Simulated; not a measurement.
# Polarisability and absorbance of two-dimensional PbO (model structure)

A sheet has no bulk dielectric constant, so the results for PbO (model structure) are given per area. The structure is a model built here, which may or may not match a known phase.

Main program and level: unnamed code; DFT, PBE, plane-wave PAW, default files, scalar-relativistic, independent-particle optical response without local fields.

### 1. Starting point

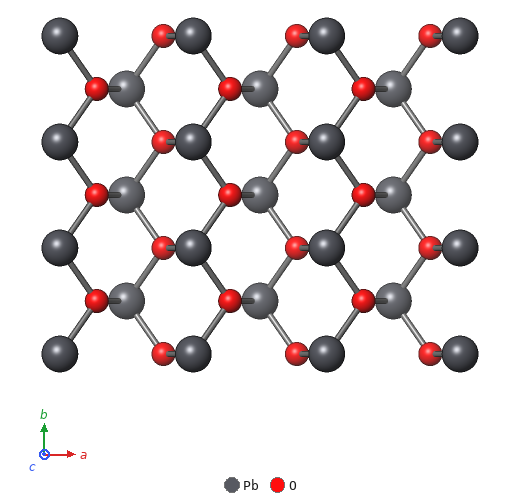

The cell as given, from above (lead dark grey, oxygen red). 3×3×1 cells are drawn. Some periodic images of atoms are drawn too.

The cell holds 4 atoms: 2 Pb and 2 O. Its edges and angles: a = 4.352 Å, b = 3.458 Å, c = 29.225 Å, α = 90.0°, β = 90.0°, γ = 90.0°. All Sn replaced by Pb in a single layer of SnO. Vacuum lies along c. The height across the vacuum is the one that the program set for its solve, not the one typed.

### 2. Relaxation

Spectra hang on bond lengths, so the cell is first brought to its minimum.

This step: DFT, PBE, plane-wave PAW, default files, scalar-relativistic, relaxation.

Contents of input.yaml:

```yaml
crystal:
  lattice:
    - [4.35171835, 0.0, 0.0]
    - [0.0, 3.45811003, 0.0]
    - [0.0, 0.0, 18.63175157]
  atoms:
    - { symbol: Pb, position: [0.0, 0.0, 0.57279589] }
    - { symbol: Pb, position: [0.5, 0.5, 0.42720411] }
    - { symbol: O, position: [0.276287, 0.5, 0.53413646] }
    - { symbol: O, position: [0.776287, 0.0, 0.46586354] }
  periodic: [true, true, false]
kpoints:
  mp_grid: { grid: [6, 8, 1] }
scf:
  occupations: { method: fermi_dirac, width: 0.05 }
hamiltonian:
  xc: pbe
  pseudopotentials: { kind: paw }
output:
  forces: true
  stress: true
relax:
  f_tol: 0.02
  max_steps: 50
  cell: {}
```

The run is started by

```console
dft run input.yaml --threads 4 --pin off --max-ram 8192MiB --backend cpu --events-out ev --progress --plain --runs-dir out
```

Numbers of over 12 decimals in the logs are rounded to 6 here.

The log of the run:

```text
Warning: crystal.periodic: the lattice vector that does not repeat stood 0.000° off the slab's normal, 18.632 Å along it as the deck builds it. The run solves the slab on a vector along the normal, 29.225 Å long, with every atom where it was (on the deck's vector they left 15.92 Å outside them, and the widest stretch free of ions among them is 1.27 Å). A fractional position that the run reports is one of the run's ce [...]
crystal.periodic: the lattice vector that does not repeat stood 0.000° off the slab's normal, 18.632 Å along it as the deck builds it. The run solves the slab on a vector along the normal, 29.225 Å long, with every atom where it was (on the deck's vector they left 15.92 Å outside them, and the widest stretch free of ions among them is 1.27 Å). A fractional position that the run reports is one of the run's cell, which [...]
Engine: dft, x86_64-unknown-linux-gnu
Pseudopotentials: kind: paw
Pseudopotential: Pb, paw, valence charge 14, recommended cutoff 420 eV (normal), Pb.paw
Pseudopotential: O, paw, valence charge 6, recommended cutoff 420 eV (normal), O.paw
Functional definition: PBE
  parameter kappa = 0.804
  parameter beta = 0.066725
  exchange = pbe_x(kappa = kappa, mu = beta*pi^2/3)
  correlation = pbe_c(beta = beta)
Crystal: 4 atoms, lattice volume = 439.803 Å³
Basis set: ecut = 420 eV, 8621 PW (Γ), exchange–correlation on 60×48×400 points (8 copies of the dense FFT grid, shifted against one another)
Bands: 24, of which v1, the nominal top of the filled ones, is band 20 counted from 1 (19 counted from 0)
Symmetry: 4 space group operations
Space group: Pmn21 (ITA 31), of the structure as read, at distance tolerance 7.6e-5 Å
k-points: 20 of 48 (time reversal used)
Non-local potential: Pb, projectors of the file, l = 0: 2, l = 1: 2, l = 2: 2, l = 3: 2
Non-local potential: O, projectors of the file, l = 0: 2, l = 1: 2, l = 2: 1
PAW form: soft (Blöchl's): semilocal exchange-correlation on the pseudo side does not see the compensation charge
PAW one-centre angular grid: Pb, 590 points (default); XC on 64 Gauss nodes
PAW one-centre angular grid: O, 110 points (default); XC on 64 Gauss nodes
Initial density: superposition of atomic densities (neutral atoms: chi_scale 0, normalization atom), corrected by the library's trained network
Initial wavefunctions: pseudopotential atomic-orbital guess
Functional: x = pbe(κ = 0.804, μ = 0.219515), c = pbe(β = 0.066725)
SCF iter   1: F=—  HF=-24946.786150 eV  |F-HF|=—  |Δ(HF+E_count)|=         —  Δρ=9.10e-4  dr2=3.20e-3  ethr=1.77e-3  ⟨swp⟩=9.6  Hψ=3072  notcnv=0
preconditioner: auto → Resta (q_TF=auto, 1.830 Å⁻¹)  ε∞=1.6  [insulator: Δε(μ)=2.997 eV  Ē_g=14.736 eV  σ=0.050 eV  W_gap=1.00  n_scr=40 (ndim 8)  ℏωp=11.2 eV  f_vac=0.773  D(μ)=0.00/eV (n_scr^D=0)  ε∞_Penn≈1.6  vacuum switching on, ρ_ref=1.6e-2 e/Å³]
SCF iter   2: F=—  HF=-24946.789873 eV  |F-HF|=—  |Δ(HF+E_count)|=   3.72e-3  Δρ=7.19e-4  dr2=2.45e-3  ethr=8.01e-6  ⟨swp⟩=3.5  Hψ=1537  notcnv=0
SCF iter   3: F=—  HF=-24946.789917 eV  |F-HF|=—  |Δ(HF+E_count)|=   4.42e-5  Δρ=3.33e-4  dr2=4.28e-4  ethr=6.11e-6  ⟨swp⟩=2.6  Hψ=841  notcnv=0
SCF iter   4: F=—  HF=-24946.790207 eV  |F-HF|=—  |Δ(HF+E_count)|=   2.89e-4  Δρ=1.60e-4  dr2=9.99e-5  ethr=1.07e-6  ⟨swp⟩=2.2  Hψ=672  notcnv=0
SCF iter   5: F=—  HF=-24946.790205 eV  |F-HF|=—  |Δ(HF+E_count)|=   1.45e-6  Δρ=5.06e-5  dr2=1.36e-5  ethr=2.50e-7  ⟨swp⟩=2.8  Hψ=944  notcnv=0
SCF iter   6: F=—  HF=-24946.790211 eV  |F-HF|=—  |Δ(HF+E_count)|=   5.27e-6  Δρ=4.78e-6  dr2=1.32e-7  ethr=3.41e-8  ⟨swp⟩=2.6  Hψ=762  notcnv=0
SCF iter   7: F=-24946.790211 eV  HF=-24946.790211 eV  |F-HF|=1.74e-8  |Δ(HF+E_count)|=   1.21e-7  Δρ=1.72e-6  dr2=1.01e-8  ethr=2.50e-10  ⟨swp⟩=7.0  Hψ=2533  notcnv=0
SCF 1 converged in 7 iterations: F = -24946.790211 eV  dr2 = 1.01e-8
  greatest PAW one-centre occupation: 0.981 electrons in one spin orbital (limit 2), on the Pb atom at site 1 (counted from 0), in its partial waves of l = 2
relax step   1: F+E_penalty+E_count = -24946.79021067 eV  Δ(F+E_penalty+E_count) = +0.000e0 eV  max|allowed force component| = 2.636e-1 eV/Å  Δτ_max = 0.0000 Å  P = +2.004 N/m  Ω = 439.803 Å³  fix = [c, alpha, beta]  reactions: c +0.000 N/m  (7 SCF iters, dr2 threshold 1.00e-7 eV, accepted)
Crystal: 4 atoms, lattice volume = 450.946 Å³
Basis set: ecut = 420 eV, 8785 PW (Γ), exchange–correlation on 60×48×400 points (8 copies of the dense FFT grid, shifted against one another)
Initial density: handed on by an earlier stage of this run
Initial wavefunctions: those handed on with the density
iter 1 solved again at ethr=1.21e-4 eV; its pass at ethr=3.10e-3 eV (dr2=4.86e-2 eV) is discarded
SCF iter   1: F=—  HF=-24946.863932 eV  |F-HF|=—  |Δ(HF+E_count)|=         —  Δρ=3.34e-3  dr2=4.82e-2  ethr=1.21e-4  ⟨swp⟩=2.0  Hψ=3632  notcnv=0
preconditioner: auto → Resta (q_TF=auto, 1.822 Å⁻¹)  ε∞=1.6  [insulator: Δε(μ)=2.811 eV  Ē_g=14.623 eV  σ=0.050 eV  W_gap=1.00  n_scr=44 (ndim 8)  ℏωp=11.1 eV  f_vac=0.772  D(μ)=0.00/eV (n_scr^D=0)  ε∞_Penn≈1.6  vacuum switching on, ρ_ref=1.6e-2 e/Å³]
SCF iter   2: F=—  HF=-24946.855220 eV  |F-HF|=—  |Δ(HF+E_count)|=   8.71e-3  Δρ=2.31e-3  dr2=2.51e-2  ethr=1.21e-4  ⟨swp⟩=3.1  Hψ=996  notcnv=0
SCF iter   3: F=—  HF=-24946.851405 eV  |F-HF|=—  |Δ(HF+E_count)|=   3.82e-3  Δρ=1.22e-3  dr2=5.77e-3  ethr=6.27e-5  ⟨swp⟩=3.2  Hψ=917  notcnv=0
SCF iter   4: F=—  HF=-24946.850543 eV  |F-HF|=—  |Δ(HF+E_count)|=   8.61e-4  Δρ=5.01e-4  dr2=1.04e-3  ethr=1.44e-5  ⟨swp⟩=2.2  Hψ=751  notcnv=0
SCF iter   5: F=—  HF=-24946.850377 eV  |F-HF|=—  |Δ(HF+E_count)|=   1.66e-4  Δρ=1.19e-4  dr2=5.17e-5  ethr=2.59e-6  ⟨swp⟩=2.3  Hψ=807  notcnv=0
SCF iter   6: F=—  HF=-24946.850334 eV  |F-HF|=—  |Δ(HF+E_count)|=   4.31e-5  Δρ=1.53e-5  dr2=7.29e-7  ethr=1.29e-7  ⟨swp⟩=2.5  Hψ=830  notcnv=0
SCF iter   7: F=-24946.850334 eV  HF=-24946.850335 eV  |F-HF|=1.25e-7  |Δ(HF+E_count)|=   3.27e-7  Δρ=6.40e-6  dr2=1.82e-7  ethr=1.00e-9  ⟨swp⟩=6.9  Hψ=2460  notcnv=0
SCF 2 converged in 7 iterations: F = -24946.850334 eV  dr2 = 1.82e-7
relax step   2: F+E_penalty+E_count = -24946.85033446 eV  Δ(F+E_penalty+E_count) = -6.012e-2 eV  max|allowed force component| = 1.350e-1 eV/Å  Δτ_max = 0.0631 Å  P = +0.319 N/m  Ω = 450.946 Å³  energy of the carried Pulay correction = -3.915e-3 eV  fix = [c, alpha, beta]  reactions: c +0.000 N/m  (7 SCF iters, dr2 threshold 4.00e-7 eV, accepted)
Crystal: 4 atoms, lattice volume = 451.347 Å³
Basis set: ecut = 420 eV, 8797 PW (Γ), exchange–correlation on 60×48×400 points (8 copies of the dense FFT grid, shifted against one another)
[...]
[... from here on, the SCF cycles and remarks between the steps are left out ...]
relax step   4: F+E_penalty+E_count = -24946.87316729 eV  Δ(F+E_penalty+E_count) = -1.130e-2 eV  max|allowed force component| = 1.027e-1 eV/Å  Δτ_max = 0.0322 Å  P = -0.816 N/m  Ω = 447.007 Å³  energy of the carried Pulay correction = -2.542e-3 eV  fix = [c, alpha, beta]  reactions: c +0.000 N/m  (6 SCF iters, dr2 threshold 4.00e-7 eV, accepted)
relax step   5: F+E_penalty+E_count = -24946.91559283 eV  Δ(F+E_penalty+E_count) = -4.243e-2 eV  max|allowed force component| = 2.088e-2 eV/Å  Δτ_max = 0.0533 Å  P = -0.223 N/m  Ω = 424.074 Å³  energy of the carried Pulay correction = +5.698e-3 eV  fix = [c, alpha, beta]  reactions: c +0.000 N/m  (7 SCF iters, dr2 threshold 4.00e-7 eV, accepted)
relax step   6: F+E_penalty+E_count = -24946.94061798 eV  Δ(F+E_penalty+E_count) = -2.503e-2 eV  max|allowed force component| = 1.265e-1 eV/Å  Δτ_max = 0.0626 Å  P = +0.310 N/m  Ω = 402.614 Å³  energy of the carried Pulay correction = +1.382e-2 eV  fix = [c, alpha, beta]  reactions: c +0.000 N/m  (8 SCF iters, dr2 threshold 4.00e-7 eV, accepted)
relax step   7: F+E_penalty+E_count = -24946.94699845 eV  Δ(F+E_penalty+E_count) = -6.380e-3 eV  max|allowed force component| = 2.325e-2 eV/Å  Δτ_max = 0.0266 Å  P = -0.128 N/m  Ω = 399.576 Å³  energy of the carried Pulay correction = +1.500e-2 eV  fix = [c, alpha, beta]  reactions: c +0.000 N/m  (7 SCF iters, dr2 threshold 4.00e-7 eV, accepted)
relax step   8: F+E_penalty+E_count = -24946.94849181 eV  Δ(F+E_penalty+E_count) = -1.493e-3 eV  max|allowed force component| = 1.773e-3 eV/Å  Δτ_max = 0.0086 Å  P = -0.001 N/m  Ω = 396.796 Å³  energy of the carried Pulay correction = +1.609e-2 eV  fix = [c, alpha, beta]  reactions: c +0.000 N/m  (6 SCF iters, dr2 threshold 3.38e-8 eV, accepted)
relax step   9: F+E_penalty+E_count = -24946.94496263 eV  Δ(F+E_penalty+E_count) = +3.529e-3 eV  max|allowed force component| = 2.187e-3 eV/Å  Δτ_max = 0.0000 Å  P = -0.058 N/m  Ω = 396.796 Å³  fix = [c, alpha, beta]  reactions: c +0.000 N/m  stress off target by 1.62e-1 N/m on what of the cell is left free  SCF on the basis re-selected at this cell (its energy is not comparable with the rows above)  (8 SCF iters)
relax step  10: F+E_penalty+E_count = -24946.94705163 eV  Δ(F+E_penalty+E_count) = -2.089e-3 eV  max|allowed force component| = 1.583e-3 eV/Å  Δτ_max = 0.0131 Å  P = -0.002 N/m  Ω = 393.661 Å³  energy of the carried Pulay correction = +1.308e-3 eV  fix = [c, alpha, beta]  reactions: c +0.000 N/m  (6 SCF iters, dr2 threshold 4.06e-8 eV, accepted)
relax step  11: F+E_penalty+E_count = -24946.94589693 eV  Δ(F+E_penalty+E_count) = +1.155e-3 eV  max|allowed force component| = 1.584e-3 eV/Å  Δτ_max = 0.0000 Å  P = -0.018 N/m  Ω = 393.661 Å³  fix = [c, alpha, beta]  reactions: c +0.000 N/m  stress off target by 5.79e-2 N/m on what of the cell is left free  SCF on the basis re-selected at this cell (its energy is not comparable with the rows above)  (7 SCF iters)
relax step  12: F+E_penalty+E_count = -24946.94624515 eV  Δ(F+E_penalty+E_count) = -3.482e-4 eV  max|allowed force component| = 5.180e-4 eV/Å  Δτ_max = 0.0024 Å  P = -0.007 N/m  Ω = 393.009 Å³  energy of the carried Pulay correction = +2.748e-4 eV  fix = [c, alpha, beta]  reactions: c +0.000 N/m  (6 SCF iters, dr2 threshold 5.18e-9 eV, accepted)
iter 1 solved again at ethr=7.82e-7 eV; its pass at ethr=3.10e-3 eV (dr2=3.13e-4 eV) is discarded
SCF iter   1: F=—  HF=-24946.946085 eV  |F-HF|=—  |Δ(HF+E_count)|=         —  Δρ=7.73e-6  dr2=6.47e-8  ethr=7.82e-7  ⟨swp⟩=5.0  Hψ=5109  notcnv=0
eigensolver tolerance schedule: the retry pair's looser diagonalisation over-reported the residual by 4830.13 of it (diagonalisation noise at an unbounded share of the residual, at the tolerance the schedule requests for it); recorded, not acted on — ethr = c·dr2/N_el stays at c = 1.0e-1
SCF iter   2: F=—  HF=-24946.945966 eV  |F-HF|=—  |Δ(HF+E_count)|=   1.19e-4  Δρ=5.96e-6  dr2=1.29e-7  ethr=1.62e-10  ⟨swp⟩=5.8  Hψ=1841  notcnv=0
SCF iter   3: F=—  HF=-24946.945966 eV  |F-HF|=—  |Δ(HF+E_count)|=   1.35e-8  Δρ=2.52e-6  dr2=4.29e-9  ethr=1.62e-10  ⟨swp⟩=2.6  Hψ=786  notcnv=0
SCF iter   4: F=—  HF=-24946.945966 eV  |F-HF|=—  |Δ(HF+E_count)|=   1.24e-8  Δρ=6.25e-7  dr2=6.97e-10  ethr=1.07e-11  ⟨swp⟩=3.0  Hψ=999  notcnv=0
SCF iter   5: F=—  HF=-24946.945966 eV  |F-HF|=—  |Δ(HF+E_count)|=  4.95e-10  Δρ=2.39e-7  dr2=2.94e-10  ethr=1.74e-12  ⟨swp⟩=3.3  Hψ=1153  notcnv=0
SCF iter   6: F=—  HF=-24946.945966 eV  |F-HF|=—  |Δ(HF+E_count)|=  9.46e-11  Δρ=9.92e-8  dr2=3.62e-11  ethr=1.00e-12  ⟨swp⟩=2.1  Hψ=584  notcnv=0
SCF iter   7: F=-24946.945966 eV  HF=-24946.945966 eV  |F-HF|=3.64e-11  |Δ(HF+E_count)|=  2.18e-11  Δρ=2.80e-8  dr2=2.50e-12  ethr=1.00e-12  ⟨swp⟩=9.5  Hψ=3158  notcnv=0
SCF 13 converged in 7 iterations: F = -24946.945966 eV  dr2 = 2.50e-12
relax step  13: F+E_penalty+E_count = -24946.94596606 eV  Δ(F+E_penalty+E_count) = +2.791e-4 eV  max|allowed force component| = 5.262e-4 eV/Å  Δτ_max = 0.0000 Å  P = -0.009 N/m  Ω = 393.009 Å³  fix = [c, alpha, beta]  reactions: c +0.000 N/m  stress off target by 2.22e-2 N/m on what of the cell is left free  SCF on the basis re-selected at this cell (its energy is not comparable with the rows above)  (7 SCF iters)
basis re-selected at this cell: Δ(F+E_penalty+E_count) = +2.791e-4 eV, ΔP = -0.002 N/m vs the last step (what re-selecting the basis moved, of the pressure what is left beyond the Pulay correction that the steps carried, after the strain that the cell walked since its last selection, with what the two solves' SCF thresholds leave and, on support functions, any second-order correction that the steps lacked; it is no m [...]
SCF converged after 7 iterations
Free energy (F): -24946.945966 eV
Harris-Foulkes:  -24946.945966 eV  (|F-HF|=3.64e-11)
Internal energy: -24946.945966 eV  (E = F + TS)
E sigma→0 (E₀):  -24946.945966 eV
Fermi energy:    -3.498310 eV
--- Per-component energies (eV) ---
  E_band       = -606.046997
  E_kinetic    = 923.600613
  E_local      = -65056.605065  (includes V_loc(G=0)·N_el)
  E_nonlocal   = 797.352676
  E_hartree    = 31960.160191
  E_xc         = -588.365018
  E_vxc        = -451.963249  (∫ρ·V_xc dr)
  E_paw        = -21126.089842  (= ΣΔE_a)
  E_vpaw       = -738.757163  (= ΣTr[D̂ρ^β])
  E_aug_tail   = 0.004824  (compensation charges beyond the density's cutoff)
  E_ewald      = 28142.995655
  E_smearing   = -0.000000  (= −TS)
  E_closure    = -0.000000  (closes the sum)
  Σ components = -24946.945966   (vs F -24946.945966, Δ=0.00e0)
--- Forces (eV/Å), atoms counted from 1 ---
  atom   1  Pb    -0.00052616    -0.00000000     0.00016414
  atom   2  Pb    -0.00052616    -0.00000000    -0.00016414
  atom   3  O      0.00052630     0.00000000    -0.00012483
  atom   4  O      0.00052630     0.00000000     0.00012483
  max |Σ_I F_I| component: 2.83e-7 eV/Å
--- 2D stress c σ (N/m, compression-positive) ---
       -0.022242      -0.000000      -0.000000
       -0.000000       0.004890       0.000000
        0.000000       0.000000       0.000000
  P = ½ c Tr σ = -0.0087 N/m
--- Relaxed structure (10 steps of the walk, 10 accepted, 3 SCFs on fresh bases) ---
  F+E_penalty+E_count = -24946.94596606 eV   max|allowed force component| = 5.262e-4 eV/Å   (the final SCF, on the basis selected at the relaxed cell)
  cell:  # Å, volume = 393.0085 Å³
    - [3.753748, 0.0, 0.0]
    - [0.0, 3.582437, 0.0]
    - [0.0, 0.0, 29.225260]
  atoms:
    - { symbol: Pb, position: [-0.051651, 0.0, 0.365554] }
    - { symbol: Pb, position: [0.448349, 0.500000, 0.271968] }
    - { symbol: O, position: [0.327938, 0.500000, 0.347232] }
    - { symbol: O, position: [0.827938, 0.0, 0.290290] }
```

Wall time 47 s (4 threads of AMD EPYC 7R43, shared host); peak memory 0.81 GiB; 2.6 min of CPU time.

With the open boundary the program solves in a cell lengthened to 29.2 Å along the normal; volumes below are of that cell.

Relaxation path:

```csv
step,energy less that of the first step (eV),largest force component (eV/Å),volume (Å³)
1,0.0000,0.2636,439.80
2,-0.0601,0.1350,450.95
3,-0.0717,0.1928,451.35
4,-0.0830,0.1027,447.01
5,-0.1254,0.0209,424.07
6,-0.1504,0.1265,402.61
7,-0.1568,0.0233,399.58
8,-0.1583,0.0018,396.80
9*,-0.1548,0.0022,396.80
10,-0.1568,0.0016,393.66
11*,-0.1557,0.0016,393.66
12,-0.1560,0.0005,393.01
13*,-0.1558,0.0005,393.01
```

Relaxation steps marked * repeat the geometry before them on a plane-wave basis chosen anew for their cell, so energy and pressure can jump there.

Forces are held to the 4 operations that the run works with; a distortion that breaks them can't arise in this run.

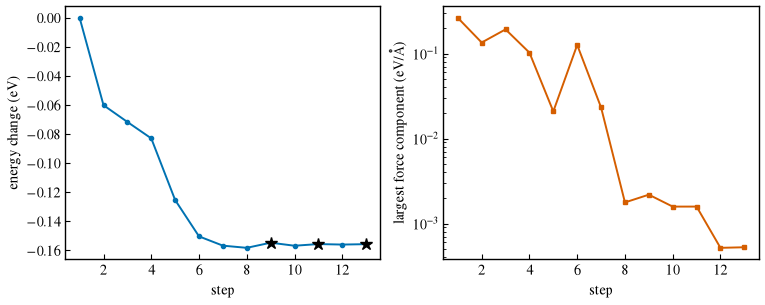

Energy and largest force along the relaxation. Stars mark steps on a basis chosen anew.

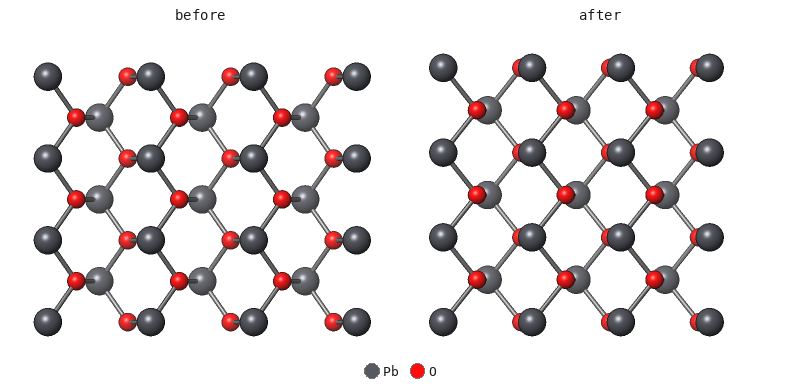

Before and after, at one scale.

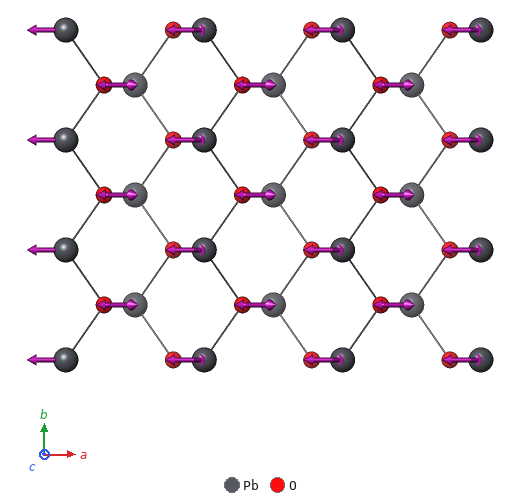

Displacements in the relaxation, exaggerated, measured against the changing cell; the longest in the cell stands for 0.28 Å. 3×3×1 cells are drawn. Some periodic images of atoms are drawn too.

```csv
cell as run,before,after,change
a (Å),4.352,3.754,-13.7 %
b (Å),3.458,3.582,+3.6 %
```

The atoms that moved most (Å, along periodic axes as changes of fractional coordinates times the final cell, across vacuum about the mean position):

```csv
atom,dx,dy,dz,length
O3,0.194,0.000,0.196,0.276
O4,0.194,0.000,-0.196,0.276
Pb1,-0.194,0.000,0.011,0.194
Pb2,-0.194,0.000,-0.011,0.194
```

The relaxed structure:

```xyz
4
Lattice="3.7537 0.0000 0.0000 0.0000 3.5824 0.0000 0.0000 0.0000 29.2253" Properties=species:S:1:pos:R:3
Pb   -0.1939    0.0000   10.6834
Pb    1.6830    1.7912    7.9483
O     1.2310    1.7912   10.1479
O     3.1079    0.0000    8.4838
```

The relaxation ends with a largest force component of 5.3e-4 eV/Å.

(Continued in part 2 of 2.)

[Logs are printed without paths, hosts, clocks, repeated set-up lines and the standing remarks that a program may print on its own settings, such as how far it seeks lower states.]

[Hosts, paths, dates, database ids (printed as entryN), source tags and the programs' standing remarks are cut or masked in the printed files.]
